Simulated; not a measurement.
## GaIr: a changed input and its effect

System: GaIr (Pm-3m, 2 atoms in the cell).
Method of run 1: DFT, PBE, all-electron LAPW, scalar-relativistic, spin-polarised.

The structure derives from an entry of the Crystallography Open Database. Text and figures count atoms from 1; the logs count them from 0 in places.

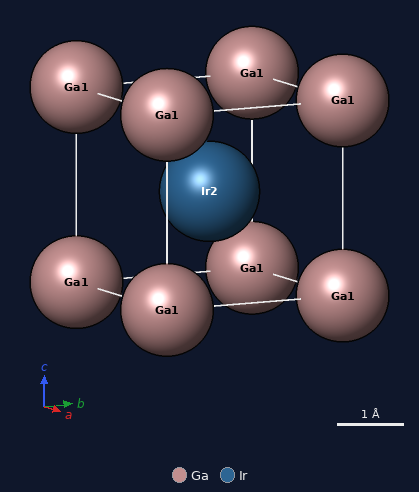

Figure 1. The input geometry (spheres-only view of the cell of the calculation, seen slightly off an axis; atoms are numbered from 1 in the order of the input).

**The input, run 1**
```yaml
crystal:
  lattice:
    - [3.004, 0.0, 0.0]
    - [0.0, 3.004, 0.0]
    - [0.0, 0.0, 3.004]
  atoms:
    - { symbol: Ga, position: [0.0, 0.0, 0.0] }
    - { symbol: Ir, position: [0.5, 0.5, 0.5] }
magnetization:
  spin_polarized: true
  initial_magnetization: 0.0
  spin_locking: { lock_magnetization: hard }
kpoints:
  mp_grid: { grid: [11, 11, 11] }
scf:
  occupations: { method: fermi_dirac, width: 0.05 }
  lower_state_search: "off"
hamiltonian:
  xc: pbe
  pseudopotentials: { kind: all_electron, lapw: { basis_error: 0.001 } }
output:
  forces: true
  stress: true
  eigenvalues: false
```

Command:
```bash
dft run input.yaml --threads 1 --pin off --max-ram 3072MiB --backend cpu --events-out ev --progress --plain --runs-dir out
```

Hardware: 1 thread of Arm Neoverse V2, 24 GiB of memory available, shared host.

**Output, shortened to warnings, some set-up lines, iterations and results (run 1)**
```
Basis set: ecut = 295.4796293588688 eV, 305 PW (Γ), exchange–correlation at level 2
Symmetry: 48 space group operations
k-points: 56 of 1331
Initial density: superposition of atomic densities (chi_scale 0.1, normalization cell, long waves kept (reshape's long-wave potential 0.00 eV rms))
[...]
SCF iter   1: F=—  HF=-537926.763469 eV  |F-HF|=—  |Δ(HF+E_count)|=         —  Δρ=1.57e-2 (↑1.57e-2 ↓1.57e-2)  dr2=4.07e-1  dr2_m=0.00e0  M=0.000 μB ∫|m|=0.000 μB  β_m=0.30  …
SCF iter   2: F=—  HF=-537926.577516 eV  |F-HF|=—  |Δ(HF+E_count)|=   1.86e-1  Δρ=9.81e-3 (↑9.81e-3 ↓9.81e-3)  dr2=1.42e-1  dr2_m=0.00e0  M=0.000 μB ∫|m|=0.000 μB  β_m=0.38  …
SCF iter   3: F=—  HF=-537926.519425 eV  |F-HF|=—  |Δ(HF+E_count)|=   5.81e-2  Δρ=6.13e-3 (↑6.13e-3 ↓6.13e-3)  dr2=6.03e-2  dr2_m=0.00e0  M=0.000 μB ∫|m|=0.000 μB  β_m=0.50  …
SCF iter   4: F=—  HF=-537926.498451 eV  |F-HF|=—  |Δ(HF+E_count)|=         —  Δρ=1.84e-3 (↑1.84e-3 ↓1.84e-3)  dr2=4.12e-3  dr2_m=0.00e0  M=0.000 μB ∫|m|=0.000 μB  β_m=0.64  …
SCF iter   5: F=—  HF=-537926.499226 eV  |F-HF|=—  |Δ(HF+E_count)|=   7.76e-4  Δρ=7.63e-4 (↑7.63e-4 ↓7.63e-4)  dr2=1.09e-3  dr2_m=0.00e0  M=0.000 μB ∫|m|=0.000 μB  β_m=0.57  …
SCF iter   6: F=—  HF=-537926.498232 eV  |F-HF|=—  |Δ(HF+E_count)|=   9.94e-4  Δρ=2.13e-4 (↑2.13e-4 ↓2.13e-4)  dr2=3.40e-5  dr2_m=0.00e0  M=0.000 μB ∫|m|=0.000 μB  β_m=0.56  …
SCF iter   7: F=—  HF=-537926.498232 eV  |F-HF|=—  |Δ(HF+E_count)|=   7.73e-7  Δρ=1.03e-4 (↑1.03e-4 ↓1.03e-4)  dr2=9.43e-6  dr2_m=0.00e0  M=0.000 μB ∫|m|=0.000 μB  β_m=0.75  …
SCF iter   8: F=—  HF=-537926.498232 eV  |F-HF|=—  |Δ(HF+E_count)|=   1.32e-8  Δρ=2.41e-5 (↑2.41e-5 ↓2.41e-5)  dr2=6.77e-7  dr2_m=0.00e0  M=0.000 μB ∫|m|=0.000 μB  β_m=0.85  …
SCF iter   9: F=-537926.498231 eV  HF=-537926.498231 eV  |F-HF|=8.15e-10  |Δ(HF+E_count)|=   2.10e-7  Δρ=3.76e-6 (↑3.76e-6 ↓3.76e-6)  dr2=9.76e-9  dr2_m=0.00e0  M=0.000 μB …
SCF 1 converged in 9 iterations: F = -537926.498231 eV  dr2 = 9.76e-9
SCF converged after 9 iterations
Stability checked in part: among states of this total moment the steps that led to this state did not find it unstable. No probe was made; neither looks for a lower state of another moment (fixed_total_moment; see scf.lower_state_search)
Magnetization: 0.0000 μB (31.0000 up, 31.0000 down)
Absolute magnetization: 0.0000 μB (∫|ρ↑−ρ↓|)
Spin contamination: 0.0000 ħ² per cell (⟨S²⟩ above its minimum at these occupations)
Per-site moments (μB) at R_I (Å): [(0.0, 1.2680627808263414), (0.0, 1.3334774933761406)]
Free energy (F): -537926.498231 eV
Harris-Foulkes:  -537926.498231 eV  (|F-HF|=8.15e-10)
Internal energy: -537926.493375 eV  (E = F + TS)
E sigma→0 (E₀):  -537926.495803 eV
Entropy (-TS):   -0.004856 eV (-2.428 meV/atom)
Fermi energy:    25.880620 (↑ 25.880620, ↓ 25.880620) eV
--- Per-component energies (eV) ---
  E_band       = -3600.048923
  E_kinetic    = 602770.754000
  E_xc         = -11538.716295
  E_electrostatic = -1129158.531080  (all electrons and nuclei)
  E_smearing   = -0.004856  (= −TS)
  E_closure    = 0.000000  (closes the sum)
  E_atoms      = -537913.687769  (free atoms, spherical and without spin; not in F)
  Σ components = -537926.498231   (vs F -537926.498231, Δ=0.00e0)
  Basis errors (estimates in eV, not in F): energy 2.7e-4 per atom: plane waves 2.4e-4 (1.2e-4 summed), levels above the bands 7.6e-74, relativity 4.9e-8, radial functions 3.6e-5, core shells 6.9e-7; eigenvalues (radial functions only) 3.4e-6; not estimated: angular momenta, meshes, grids; target …
--- Forces (eV/Å), atoms counted from 1 ---
  atom   1  Ga    -0.00000000     0.00000000     0.00000000
  atom   2  Ir    -0.00000000     0.00000000     0.00000000
  max |Σ_I F_I| component: 2.01e-30 eV/Å
--- Stress (GPa, compression-positive) ---
       12.931336      -0.000000       0.000000
       -0.000000      12.931336       0.000000
        0.000000       0.000000      12.931336
  P = ⅓ Tr σ = 12.9313 GPa (129.313 kbar)
settings of this run that can trade accuracy for cost: output.eigenvalues: false. Do not mix this run's numbers with those of runs without the same settings; the input reference describes each key
```

For run 2 the input was changed thus:
```diff
-    - { symbol: Ir, position: [0.5, 0.5, 0.5] }
+    - { symbol: Ir, position: [0.5, 0.5, 0.5], spin: 1.2 }
-  initial_magnetization: 0.0
+  initial_magnetization: 1.2
```

Predict how the results change.

The total moment is fixed by the input in run 1 and run 2, so the state need not be the lowest. With the same functional and potentials, run 2 lies 424.2 meV per atom higher. The net moment of the cell goes from 0.00 to 1.20 μB. The pressure goes from 12.93 to 21.77 GPa. The SCF takes 10 iterations against 9. On the same kind of shared host run 2 took about 1.8 times as long.

**Output, shortened to warnings, some set-up lines, iterations and results (run 2)**
```
Basis set: ecut = 295.4796293588688 eV, 305 PW (Γ), exchange–correlation at level 2
Symmetry: 48 space group operations
k-points: 56 of 1331
Initial density: superposition of atomic densities (chi_scale 0.1, normalization cell)
[...]
SCF iter   1: F=—  HF=-537925.861121 eV  |F-HF|=—  |Δ(HF+E_count)|=         —  Δρ=1.60e-2 (↑1.07e-2 ↓1.60e-2)  dr2=2.89e-1  dr2_m=2.24e-3  M=1.200 μB ∫|m|=1.201 μB  β_m=0.30  …
SCF iter   2: F=—  HF=-537925.707273 eV  |F-HF|=—  |Δ(HF+E_count)|=   1.54e-1  Δρ=1.06e-2 (↑7.16e-3 ↓1.06e-2)  dr2=1.18e-1  dr2_m=1.06e-3  M=1.200 μB ∫|m|=1.201 μB  β_m=0.40  …
SCF iter   3: F=—  HF=-537925.664129 eV  |F-HF|=—  |Δ(HF+E_count)|=   4.31e-2  Δρ=6.53e-3 (↑4.60e-3 ↓6.53e-3)  dr2=5.05e-2  dr2_m=3.42e-4  M=1.200 μB ∫|m|=1.201 μB  β_m=0.49  …
SCF iter   4: F=—  HF=-537925.649747 eV  |F-HF|=—  |Δ(HF+E_count)|=         —  Δρ=2.48e-3 (↑1.98e-3 ↓2.48e-3)  dr2=8.04e-3  dr2_m=3.04e-5  M=1.200 μB ∫|m|=1.201 μB  β_m=0.75  …
SCF iter   5: F=—  HF=-537925.652072 eV  |F-HF|=—  |Δ(HF+E_count)|=   2.33e-3  Δρ=1.24e-3 (↑1.24e-3 ↓1.16e-3)  dr2=3.03e-3  dr2_m=6.16e-7  M=1.200 μB ∫|m|=1.201 μB  β_m=0.60  …
SCF iter   6: F=—  HF=-537925.649747 eV  |F-HF|=—  |Δ(HF+E_count)|=   2.33e-3  Δρ=5.28e-4 (↑5.28e-4 ↓4.11e-4)  dr2=3.48e-4  dr2_m=4.00e-6  M=1.200 μB ∫|m|=1.201 μB  β_m=0.65  …
SCF iter   7: F=—  HF=-537925.649736 eV  |F-HF|=—  |Δ(HF+E_count)|=   1.08e-5  Δρ=2.62e-4 (↑2.62e-4 ↓2.06e-4)  dr2=7.02e-5  dr2_m=1.40e-6  M=1.200 μB ∫|m|=1.201 μB  β_m=0.78  …
SCF iter   8: F=—  HF=-537925.649736 eV  |F-HF|=—  |Δ(HF+E_count)|=   5.84e-7  Δρ=4.24e-5 (↑4.09e-5 ↓4.24e-5)  dr2=1.19e-6  dr2_m=5.58e-9  M=1.200 μB ∫|m|=1.201 μB  β_m=0.86  …
SCF iter   9: F=—  HF=-537925.649737 eV  |F-HF|=—  |Δ(HF+E_count)|=   2.66e-7  Δρ=2.01e-5 (↑2.00e-5 ↓2.01e-5)  dr2=3.66e-7  dr2_m=1.44e-9  M=1.200 μB ∫|m|=1.201 μB  β_m=0.93  …
SCF iter  10: F=-537925.649737 eV  HF=-537925.649737 eV  |F-HF|=3.61e-8  |Δ(HF+E_count)|=   7.08e-8  Δρ=6.54e-6 (↑6.54e-6 ↓6.45e-6)  dr2=5.71e-8  dr2_m=1.33e-11  M=1.200 μB …
SCF 1 converged in 10 iterations: F = -537925.649737 eV  dr2 = 5.71e-8
SCF converged after 10 iterations
Stability checked in part: among states of this total moment the steps that led to this state did not find it unstable. No probe was made; neither looks for a lower state of another moment (fixed_total_moment; see scf.lower_state_search)
Magnetization: 1.2000 μB (31.6000 up, 30.4000 down)
Absolute magnetization: 1.2011 μB (∫|ρ↑−ρ↓|)
Spin contamination: 0.0018 ħ² per cell (⟨S²⟩ above its minimum at these occupations)
Per-site moments (μB) at R_I (Å): [(0.12018245892541302, 1.2680627808263414), (0.9832118393813758, 1.3334774933761406)]
Free energy (F): -537925.649737 eV
Harris-Foulkes:  -537925.649737 eV  (|F-HF|=3.61e-8)
Internal energy: -537925.639060 eV  (E = F + TS)
E sigma→0 (E₀):  -537925.644398 eV
Entropy (-TS):   -0.010677 eV (-5.338 meV/atom)
Fermi energy:    25.385944 (↑ 26.550221, ↓ 24.221668) eV
--- Per-component energies (eV) ---
  E_band       = -3598.915448
  E_kinetic    = 602774.811771
  E_xc         = -11538.923160
  E_electrostatic = -1129161.527672  (all electrons and nuclei)
  E_smearing   = -0.010677  (= −TS)
  E_closure    = 0.000000  (closes the sum)
  E_atoms      = -537913.687769  (free atoms, spherical and without spin; not in F)
  Σ components = -537925.649737   (vs F -537925.649737, Δ=0.00e0)
  Basis errors (estimates in eV, not in F): energy 2.9e-4 per atom: plane waves 2.4e-4 (1.2e-4 summed), levels above the bands 1.0e-66, relativity 4.8e-8, radial functions 4.8e-5, core shells 6.9e-7; eigenvalues (radial functions only) 3.5e-6; not estimated: angular momenta, meshes, grids; target …
--- Forces (eV/Å), atoms counted from 1 ---
  atom   1  Ga    -0.00000000     0.00000000    -0.00000000
  atom   2  Ir    -0.00000000     0.00000000     0.00000000
  max |Σ_I F_I| component: 7.13e-30 eV/Å
--- Stress (GPa, compression-positive) ---
       21.769623      -0.000000      -0.000000
       -0.000000      21.769623       0.000000
       -0.000000       0.000000      21.769623
  P = ⅓ Tr σ = 21.7696 GPa (217.696 kbar)
settings of this run that can trade accuracy for cost: output.eigenvalues: false. Do not mix this run's numbers with those of runs without the same settings; the input reference describes each key
```

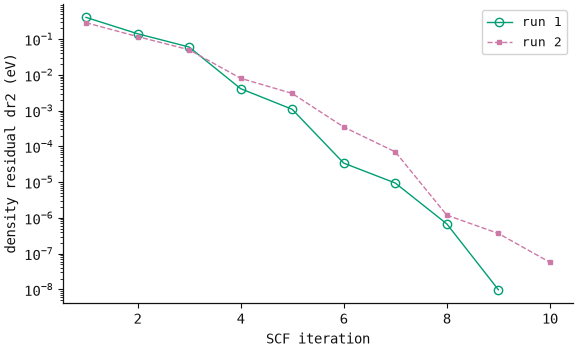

Figure 2. Convergence of the two runs: density residual dr2 against the SCF iteration. Run 1 takes 9 iterations in all, and run 2 takes 10.

**The two runs side by side**

| quantity | run 1 | run 2 |
| --- | --- | --- |
| outcome | converged | converged |
| free energy per atom (eV) | −268963.2491 | −268962.8249 |
| energy per atom, smearing taken to zero (eV) | −268963.2479 | −268962.8222 |
| net moment of the cell (μB) | 0.00 | 1.20 |
| absolute moment of the cell (μB) | 0.00 | 1.20 |
| pressure (GPa) | 12.93 | 21.77 |
| largest force (eV/Å) | 0.000 | 0.000 |
| SCF iterations | 9 | 10 |
| irreducible k-points | 56 | 56 |
| plane waves at Γ | 305 | 305 |
| wall time (shared host) | 19 s | 34 s |

For both runs: Spin–orbit coupling is left out, which matters for Ir. For run 1: The cell is under a pressure of 12.9 GPa at this level, so it is not at its equilibrium volume. For run 2: The cell is under a pressure of 22 GPa at this level, so it is not at its equilibrium volume.
